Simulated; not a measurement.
# As2H2 (singlet): one geometry, many settings

Aim: run As2H2 (singlet) at one geometry under a spread of methods and options, and see what each costs and gives.

Method: the settings change from run to run; program: unnamed code, Gaussian basis.

31 further runs of the same task are left out: 13 that didn't finish, 18 set aside as unsound or not needed.

## 1. The geometry

The geometry is a PBE0/def2-TZVP stationary point (not a proven minimum) of the parent state, kept for this charge and spin. No spin-orbit coupling is included. The filled d shell of As may be among the frozen orbitals whatever the setting's name suggests; the logs give the count.

4 atoms, charge 0, spin multiplicity 1.

Atoms are counted from 1 here; the program's logs count them from 0.

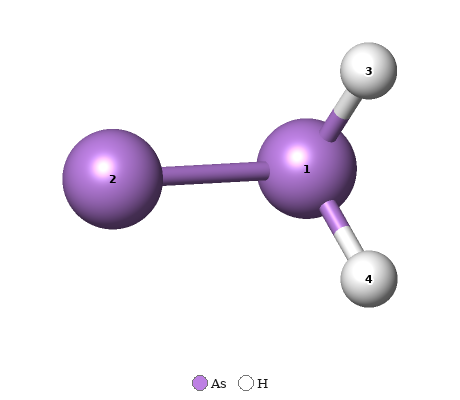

The structure; arsenic purple, hydrogen white; atoms are numbered from 1 in the order of the file.

As a file:

```xyz
4

As   -0.0467    0.0000    1.1915
As    0.0198    0.0000   -1.2272
H     1.0011   -1.0996    1.3286
H     1.0011    1.0996    1.3286
```

## 2. BCCD(T) on RHF/6-31G

Contents of in.yaml:

```yaml
crystal:
  periodic: [false, false, false]
  atoms:
    - {symbol: As, position_ang: [-0.046691, 0.000000, 1.191492]}
    - {symbol: As, position_ang: [0.019756, 0.000000, -1.227241]}
    - {symbol: H, position_ang: [1.001081, -1.099608, 1.328645]}
    - {symbol: H, position_ang: [1.001079, 1.099610, 1.328645]}
basis:
  gaussian: {orbitals: 6-31G}
magnetization: {spin_polarized: false}
correlation: {method: bccd_t, electrons: valence, diis_vectors: 12}
scf: {lower_state_search: off}
output: {forces: true}
```

On the command line:

```bash
$ dft run in.yaml --threads 1 --pin off --events-out ev --progress --plain --max-ram 2393MiB
```

Standard output:

```text
Functional definition: HF
  name "HF"
  cite "Fock, Z. Phys. 61, 126 (1930) doi:10.1007/BF01340294"
  parent pbe
  exchange = exact_x
  correlation = 0
these checks for a lower state are left out or cut short: starts, cluster_reference, orbital_swaps, neighbouring_geometries, increment
569 factors; integrals over basis functions are off by at most 5.1e-4 eV
mean field evaluation 1: about -121601.2072 eV, gradient 9.2e0 eV
mean field evaluation 2: about -121601.2341 eV, gradient 9.2e0 eV
mean field evaluation 4: about -121601.7940 eV, gradient 1.8e0 eV
mean field evaluation 8: about -121601.8148 eV, gradient 2.1e-1 eV
mean field evaluation 16: about -121601.8158 eV, gradient 1.1e-6 eV
mean field -121601.81579306 eV, -4468.7843057240 hartree, gradient 1.1e-6 eV, S^2 0.000000; 0 other end points of the search recorded, 0 dependent functions left out; unrestricted orbitals would lower it
18 core orbitals not correlated: weight in the atoms' cores, before any rotation towards them, 1.000 or more for the frozen orbitals, at most 0.000 for the correlated occupied ones
reference -121601.81579306 eV, -4468.7843057240 hartree; 16, 16 occupied and 28, 28 virtual orbitals, 569 factors
second order -10.66732753 eV of doubles, -0.00000000 eV of singles
cycle   1  -10.42906602 eV  change    2.4e-1 eV  update   8.5e-2
cycle   2  -10.82778546 eV  change   -4.0e-1 eV  update   3.8e-2
cycle   3  -10.84925043 eV  change   -2.1e-2 eV  update   2.4e-2
cycle   4  -10.81645901 eV  change    3.3e-2 eV  update   1.5e-2
cycle   5  -10.83386154 eV  change   -1.7e-2 eV  update   1.0e-2
cycle   6  -10.83805204 eV  change   -4.2e-3 eV  update   7.0e-3
cycle   7  -10.83801110 eV  change    4.1e-5 eV  update   5.0e-3
cycle   8  -10.84899312 eV  change   -1.1e-2 eV  update   3.2e-3
cycle   9  -10.85140622 eV  change   -2.4e-3 eV  update   1.4e-3
cycle  10  -10.85088814 eV  change    5.2e-4 eV  update   5.8e-4
cycle  11  -10.85156966 eV  change   -6.8e-4 eV  update   2.5e-4
cycle  12  -10.85129487 eV  change    2.7e-4 eV  update   1.1e-4
cycle  13  -10.85133115 eV  change   -3.6e-5 eV  update   3.8e-5
cycle  14  -10.85136023 eV  change   -2.9e-5 eV  update   1.5e-5
cycle  15  -10.85134573 eV  change    1.5e-5 eV  update   6.7e-6
cycle  16  -10.85135506 eV  change   -9.3e-6 eV  update   3.0e-6
cycle  17  -10.85135053 eV  change    4.5e-6 eV  update   9.6e-7
cycle  18  -10.85135124 eV  change   -7.1e-7 eV  update   3.3e-7
cycle  19  -10.85135132 eV  change   -8.3e-8 eV  update   1.3e-7
perturbative correction -0.18372276 eV, -0.0067516869 hartree
the calculation of the forces begins
Total energy: -121612.85086715 eV, -4469.1898372167 hartree
Atom 0 at    -0.046691     0.000000     1.191492 Å, force     0.206087     0.000000    -0.028404 eV/Å
Atom 1 at     0.019756     0.000000    -1.227241 Å, force    -0.324108    -0.000000    -0.785023 eV/Å
Atom 2 at     1.001081    -1.099608     1.328645 Å, force     0.059011    -0.406803     0.406713 eV/Å
Atom 3 at     1.001079     1.099610     1.328645 Å, force     0.059010     0.406803     0.406713 eV/Å
Dipole moment:     0.170104     0.000000     0.168351 e Å
Checks for a lower state left out: starts, cluster_reference, orbital_swaps, neighbouring_geometries, increment
```

It took 25 s on 1 thread of Intel Xeon at 2.50GHz, shared host.

From the report: correlation -11.0351 eV; largest double amplitude 0.23.

## 3. HF/6-31G*

Edit in.yaml of step 2 so:

```diff
@@ -8,6 +8,6 @@
 basis:
-  gaussian: {orbitals: 6-31G}
+  gaussian: {orbitals: "6-31G*", point_charges: [{charge: -0.50, position_ang: [4.920, -0.619, -0.050]}]}
 magnetization: {spin_polarized: false}
-correlation: {method: bccd_t, electrons: valence, diis_vectors: 12}
-scf: {lower_state_search: off}
-output: {forces: true}
+hamiltonian: {xc: hf}
+scf: {lower_state_search: light}
+output: {orbitals: {seedname: orbitals}}
```

Launched as before.

Standard output:

```text
Functional definition: HF
  name "HF"
  cite "Fock, Z. Phys. 61, 126 (1930) doi:10.1007/BF01340294"
  parent pbe
  exchange = exact_x
  correlation = 0
726 factors; integrals over basis functions are off by at most 1.1e-3 eV
mean field evaluation 1: about -121604.6765 eV, gradient 9.2e0 eV
mean field evaluation 2: about -121604.6991 eV, gradient 9.2e0 eV
mean field evaluation 4: about -121605.3242 eV, gradient 1.9e0 eV
mean field evaluation 8: about -121605.3504 eV, gradient 5.1e-3 eV
mean field evaluation 16: about -121605.1145 eV, gradient 5.7e-1 eV
mean field evaluation 32: about -121605.1221 eV, gradient 5.4e-1 eV
mean field evaluation 64: about -121605.2954 eV, gradient 1.9e0 eV
mean field -121605.35040613 eV, -4468.9142003582 hartree, gradient 2.0e-5 eV, S^2 0.000000; 2 other end points of the search recorded, 0 dependent functions left out
reference -121605.35040613 eV, -4468.9142003582 hartree; 34, 34 occupied and 40, 40 virtual orbitals, 726 factors
Total energy: -121605.35040613 eV, -4468.9142003582 hartree
```

Wall time 10 s (1 thread of Intel Xeon at 2.50GHz, shared host).

## 4. CCSDT(Q) on RHF/cc-pVDZ

Contents of in.yaml:

```yaml
crystal:
  periodic: [false, false, false]
  atoms:
    - {symbol: As, position_ang: [-0.046691, 0.000000, 1.191492]}
    - {symbol: As, position_ang: [0.019756, 0.000000, -1.227241]}
    - {symbol: H, position_ang: [1.001081, -1.099608, 1.328645]}
    - {symbol: H, position_ang: [1.001079, 1.099610, 1.328645]}
basis:
  gaussian: {orbitals: cc-pVDZ}
magnetization: {spin_polarized: false}
correlation: {method: ccsdt_q, electrons: outside_noble_gas}
scf: {lower_state_search: off}
```

The command is unchanged.

Standard output:

```text
Functional definition: HF
  name "HF"
  cite "Fock, Z. Phys. 61, 126 (1930) doi:10.1007/BF01340294"
  parent pbe
  exchange = exact_x
  correlation = 0
these checks for a lower state are left out or cut short: stability, starts, cluster_reference, orbital_swaps, neighbouring_geometries, increment
1286 factors; integrals over basis functions are off by at most 1.6e-7 eV
mean field evaluation 1: about -121618.9775 eV, gradient 8.8e0 eV
mean field evaluation 2: about -121619.0057 eV, gradient 8.9e0 eV
mean field evaluation 4: about -121619.5988 eV, gradient 1.4e0 eV
mean field evaluation 8: about -121619.6206 eV, gradient 2.6e-3 eV
mean field -121619.62063717 eV, -4469.4386216762 hartree, gradient 6.0e-6 eV, S^2 0.000000; 0 other end points of the search recorded, 0 dependent functions left out
28 core orbitals not correlated: weight in the atoms' cores, before any rotation towards them, 1.000 or more for the frozen orbitals, at most 0.000 for the correlated occupied ones
reference -121619.62063717 eV, -4469.4386216762 hartree; 6, 6 occupied and 30, 30 virtual orbitals, 1286 factors
second order -5.26958375 eV of doubles, -0.00000000 eV of singles
cycle   1  -5.99543460 eV  change   -7.3e-1 eV  update   9.5e-2
cycle   2  -6.41607246 eV  change   -4.2e-1 eV  update   4.8e-2
cycle   3  -6.59103491 eV  change   -1.7e-1 eV  update   3.5e-2
cycle   4  -6.59348748 eV  change   -2.5e-3 eV  update   2.2e-2
cycle   5  -6.60976000 eV  change   -1.6e-2 eV  update   1.9e-2
cycle   6  -6.64688250 eV  change   -3.7e-2 eV  update   1.5e-2
cycle   7  -6.65809931 eV  change   -1.1e-2 eV  update   1.2e-2
cycle   8  -6.68707262 eV  change   -2.9e-2 eV  update   9.6e-3
cycle   9  -6.70600737 eV  change   -1.9e-2 eV  update   6.1e-3
cycle  10  -6.70263300 eV  change    3.4e-3 eV  update   3.3e-3
cycle  11  -6.70810077 eV  change   -5.5e-3 eV  update   1.9e-3
cycle  12  -6.70924553 eV  change   -1.1e-3 eV  update   8.9e-4
cycle  13  -6.70998744 eV  change   -7.4e-4 eV  update   5.1e-4
cycle  14  -6.71047443 eV  change   -4.9e-4 eV  update   2.2e-4
cycle  15  -6.71030086 eV  change    1.7e-4 eV  update   1.0e-4
cycle  16  -6.71024100 eV  change    6.0e-5 eV  update   5.1e-5
cycle  17  -6.71022342 eV  change    1.8e-5 eV  update   2.4e-5
cycle  18  -6.71021999 eV  change    3.4e-6 eV  update   1.5e-5
cycle  19  -6.71023272 eV  change   -1.3e-5 eV  update   9.5e-6
cycle  20  -6.71024052 eV  change   -7.8e-6 eV  update   5.6e-6
cycle  21  -6.71024321 eV  change   -2.7e-6 eV  update   3.5e-6
cycle  22  -6.71024567 eV  change   -2.5e-6 eV  update   2.4e-6
cycle  23  -6.71024658 eV  change   -9.0e-7 eV  update   1.6e-6
cycle  24  -6.71024802 eV  change   -1.4e-6 eV  update   1.1e-6
cycle  25  -6.71024990 eV  change   -1.9e-6 eV  update   8.7e-7
cycle  26  -6.71025127 eV  change   -1.4e-6 eV  update   5.8e-7
cycle  27  -6.71025171 eV  change   -4.5e-7 eV  update   3.8e-7
cycle  28  -6.71025191 eV  change   -1.9e-7 eV  update   1.8e-7
perturbative correction -0.03273690 eV, -0.0012030590 hartree
Total energy: -121626.36362598 eV, -4469.6864219444 hartree
Checks for a lower state left out: stability, starts, cluster_reference, orbital_swaps, neighbouring_geometries, increment
```

Wall time 24 s (1 thread of Intel Xeon at 2.50GHz, shared host).

From the report: correlation -6.7430 eV; T1 0.023; largest double amplitude 0.48.

## 5. BCCD/def2-mTZVP

Edit in.yaml of step 4 so:

```diff
@@ -8,5 +8,6 @@
 basis:
-  gaussian: {orbitals: cc-pVDZ}
+  gaussian: {orbitals: def2-mTZVP, fitting: {mean_field: def2-universal-jkfit}}
 magnetization: {spin_polarized: false}
-correlation: {method: ccsdt_q, electrons: outside_noble_gas}
-scf: {lower_state_search: off}
+hamiltonian: {xc: {name: PBE}}
+correlation: {method: bccd, electrons: outside_noble_gas, diis_vectors: 12}
+accuracy: high
```

Same command.

Standard output:

```text
Functional definition: PBE
  name "PBE"
  cite "Perdew, Burke & Ernzerhof, Phys. Rev. Lett. 77, 3865 (1996) doi:10.1103/PhysRevLett.77.3865"
  parent pbe
  parameter kappa = 0.804
  parameter beta = 0.06672455060314922
  exchange = pbe_x(kappa = kappa, mu = beta*pi^2/3)
  correlation = pbe_c(beta = beta)
568 factors; integrals over basis functions are off by at most 6.2e-1 eV
mean field evaluation 1: about -121693.9921 eV, gradient 2.1e1 eV
mean field evaluation 2: about -121693.9889 eV, gradient 2.1e1 eV
mean field evaluation 4: about -121694.6242 eV, gradient 4.8e0 eV
mean field evaluation 8: about -121694.0244 eV, gradient 5.4e0 eV
mean field evaluation 16: about -121694.6954 eV, gradient 2.7e-7 eV
mean field evaluation 32: about -121694.6943 eV, gradient 6.9e-2 eV
mean field -121694.69539867 eV, -4472.1975682741 hartree, gradient 4.4e-9 eV, S^2 0.000000; 7 other end points of the search recorded, 0 dependent functions left out; unrestricted orbitals would lower it
mean field evaluation 64: about -121622.1311 eV, gradient 1.4e0 eV
unrestricted determinant -121622.14431573 eV, -4469.5313651528 hartree, S^2 1.0152
28 core orbitals not correlated: weight in the atoms' cores, before any rotation towards them, 0.999 or more for the frozen orbitals, at most 0.000 for the correlated occupied ones
reference -121619.71006364 eV, -4469.4419080386 hartree; 6, 6 occupied and 44, 44 virtual orbitals, 568 factors
second order -5.67815147 eV of doubles, -0.46982403 eV of singles
cycle   1  -6.43647165 eV  change   -3.0e-1 eV  update   9.7e-2
cycle   2  -6.63922068 eV  change   -2.0e-1 eV  update   4.9e-2
cycle   3  -6.76864767 eV  change   -1.3e-1 eV  update   2.4e-2
cycle   4  -6.79216440 eV  change   -2.4e-2 eV  update   1.6e-2
cycle   5  -6.80532503 eV  change   -1.3e-2 eV  update   1.2e-2
cycle   6  -6.81027112 eV  change   -4.9e-3 eV  update   5.8e-3
cycle   7  -6.81464178 eV  change   -4.4e-3 eV  update   2.5e-3
cycle   8  -6.81519638 eV  change   -5.5e-4 eV  update   1.2e-3
cycle   9  -6.81504692 eV  change    1.5e-4 eV  update   5.4e-4
cycle  10  -6.81498403 eV  change    6.3e-5 eV  update   2.1e-4
cycle  11  -6.81501146 eV  change   -2.7e-5 eV  update   8.0e-5
cycle  12  -6.81500655 eV  change    4.9e-6 eV  update   3.3e-5
cycle  13  -6.81500639 eV  change    1.6e-7 eV  update   1.6e-5
cycle  14  -6.81500907 eV  change   -2.7e-6 eV  update   8.6e-6
cycle  15  -6.81500752 eV  change    1.6e-6 eV  update   4.0e-6
cycle  16  -6.81500879 eV  change   -1.3e-6 eV  update   1.5e-6
cycle  17  -6.81500871 eV  change    7.8e-8 eV  update   7.2e-7
cycle  18  -6.81500888 eV  change   -1.7e-7 eV  update   3.4e-7
cycle  19  -6.81500887 eV  change    4.0e-9 eV  update   1.3e-7
cycle  20  -6.81500873 eV  change    1.4e-7 eV  update   9.8e-8
cycle  21  -6.81500862 eV  change    1.1e-7 eV  update   1.1e-7
cycle  22  -6.81500838 eV  change    2.4e-7 eV  update   2.4e-7
cycle  23  -6.81500814 eV  change    2.5e-7 eV  update   1.6e-7
cycle  24  -6.81500792 eV  change    2.2e-7 eV  update   8.8e-8
cycle  25  -6.81500786 eV  change    6.4e-8 eV  update   1.6e-8
cycle  26  -6.81500788 eV  change   -1.6e-8 eV  update   8.9e-9
cycle  27  -6.81500788 eV  change   -2.4e-9 eV  update   3.1e-9
cycle  28  -6.81500788 eV  change   8.3e-10 eV  update  8.9e-10
Total energy: -121626.52507152 eV, -4469.6923549587 hartree
```

Wall time 25 s (1 thread of Intel Xeon at 2.50GHz, shared host).

From the report: correlation -6.8150 eV; largest double amplitude 0.21.

## 6. CCSD on RHF/cc-pVDZ

Contents of in.yaml:

```yaml
crystal:
  periodic: [false, false, false]
  atoms:
    - {symbol: As, position_ang: [-0.046691, 0.000000, 1.191492]}
    - {symbol: As, position_ang: [0.019756, 0.000000, -1.227241]}
    - {symbol: H, position_ang: [1.001081, -1.099608, 1.328645]}
    - {symbol: H, position_ang: [1.001079, 1.099610, 1.328645]}
basis:
  gaussian: {orbitals: cc-pVDZ}
magnetization: {spin_polarized: false}
correlation: {method: ccsd, electrons: all}
scf: {lower_state_search: off}
output: {forces: true}
```

Same command.

Standard output:

```text
Functional definition: HF
  name "HF"
  cite "Fock, Z. Phys. 61, 126 (1930) doi:10.1007/BF01340294"
  parent pbe
  exchange = exact_x
  correlation = 0
these checks for a lower state are left out or cut short: starts, cluster_reference, orbital_swaps, neighbouring_geometries, increment
744 factors; integrals over basis functions are off by at most 1.2e-3 eV
mean field evaluation 1: about -121619.0065 eV, gradient 8.8e0 eV
mean field evaluation 2: about -121619.0074 eV, gradient 8.8e0 eV
mean field evaluation 4: about -121619.5991 eV, gradient 1.4e0 eV
mean field evaluation 8: about -121619.6203 eV, gradient 7.5e-2 eV
mean field -121619.62051538 eV, -4469.4386172006 hartree, gradient 1.3e-6 eV, S^2 0.000000; 0 other end points of the search recorded, 0 dependent functions left out; unrestricted orbitals would lower it
reference -121619.62051538 eV, -4469.4386172006 hartree; 34, 34 occupied and 30, 30 virtual orbitals, 744 factors
second order -6.76680283 eV of doubles, -0.00000000 eV of singles
cycle   1  -7.33444404 eV  change   -5.7e-1 eV  update   8.9e-2
cycle   2  -7.67111504 eV  change   -3.4e-1 eV  update   3.8e-2
cycle   3  -7.73572638 eV  change   -6.5e-2 eV  update   2.4e-2
cycle   4  -7.73862756 eV  change   -2.9e-3 eV  update   1.5e-2
cycle   5  -7.75025262 eV  change   -1.2e-2 eV  update   9.5e-3
cycle   6  -7.75464522 eV  change   -4.4e-3 eV  update   5.2e-3
cycle   7  -7.75799476 eV  change   -3.3e-3 eV  update   3.0e-3
cycle   8  -7.76016465 eV  change   -2.2e-3 eV  update   1.6e-3
cycle   9  -7.75982664 eV  change    3.4e-4 eV  update   7.4e-4
cycle  10  -7.76003872 eV  change   -2.1e-4 eV  update   3.3e-4
cycle  11  -7.76010585 eV  change   -6.7e-5 eV  update   1.8e-4
cycle  12  -7.76009466 eV  change    1.1e-5 eV  update   7.7e-5
cycle  13  -7.76006516 eV  change    3.0e-5 eV  update   3.7e-5
cycle  14  -7.76003946 eV  change    2.6e-5 eV  update   1.3e-5
cycle  15  -7.76004639 eV  change   -6.9e-6 eV  update   4.9e-6
cycle  16  -7.76004688 eV  change   -4.9e-7 eV  update   2.4e-6
cycle  17  -7.76004701 eV  change   -1.3e-7 eV  update   1.3e-6
cycle  18  -7.76004637 eV  change    6.4e-7 eV  update   7.4e-7
cycle  19  -7.76004577 eV  change    5.9e-7 eV  update   5.5e-7
cycle  20  -7.76004551 eV  change    2.7e-7 eV  update   4.1e-7
cycle  21  -7.76004541 eV  change    1.0e-7 eV  update   1.5e-7
the calculation of the forces begins
Total energy: -121627.38056079 eV, -4469.7237936093 hartree
Atom 0 at    -0.046691     0.000000     1.191492 Å, force     0.576754     0.000001    -0.781642 eV/Å
Atom 1 at     0.019756     0.000000    -1.227241 Å, force    -0.196920    -0.000000     0.402295 eV/Å
Atom 2 at     1.001081    -1.099608     1.328645 Å, force    -0.189917    -0.066125     0.189673 eV/Å
Atom 3 at     1.001079     1.099610     1.328645 Å, force    -0.189917     0.066125     0.189673 eV/Å
Dipole moment:     0.085305     0.000000     0.116030 e Å
Checks for a lower state left out: starts, cluster_reference, orbital_swaps, neighbouring_geometries, increment
```

Wall time 68 s (1 thread of Intel Xeon at 2.50GHz, shared host); peak memory 0.33 GiB.

From the report: correlation -7.7600 eV; T1 0.009; largest double amplitude 0.21.

## 7. All runs side by side

```
                            level         correlated  functions   energy (eV)  time
             BCCD(T) on RHF/6-31G            valence         62  -121612.8509  25 s
HF/6-31G* (beside a point charge)                            74  -121605.3504  10 s
          CCSDT(Q) on RHF/cc-pVDZ  outside noble gas         64  -121626.3636  24 s
BCCD/def2-mTZVP (on PBE orbitals)  outside noble gas         78  -121626.5251  25 s
              CCSD on RHF/cc-pVDZ                all         64  -121627.3806  68 s
```

## 8. Summary of results

```
quantity                                    value
    runs                                        5
quickest  HF/6-31G* (beside a point charge), 10 s
 slowest                CCSD on RHF/cc-pVDZ, 68 s
```

In words: Total energies in different bases, with other cores or another treatment of relativity can't be set against each other. CCSD on RHF/cc-pVDZ took 7 times as long as HF/6-31G* (beside a point charge); the jobs differ in more than the method.
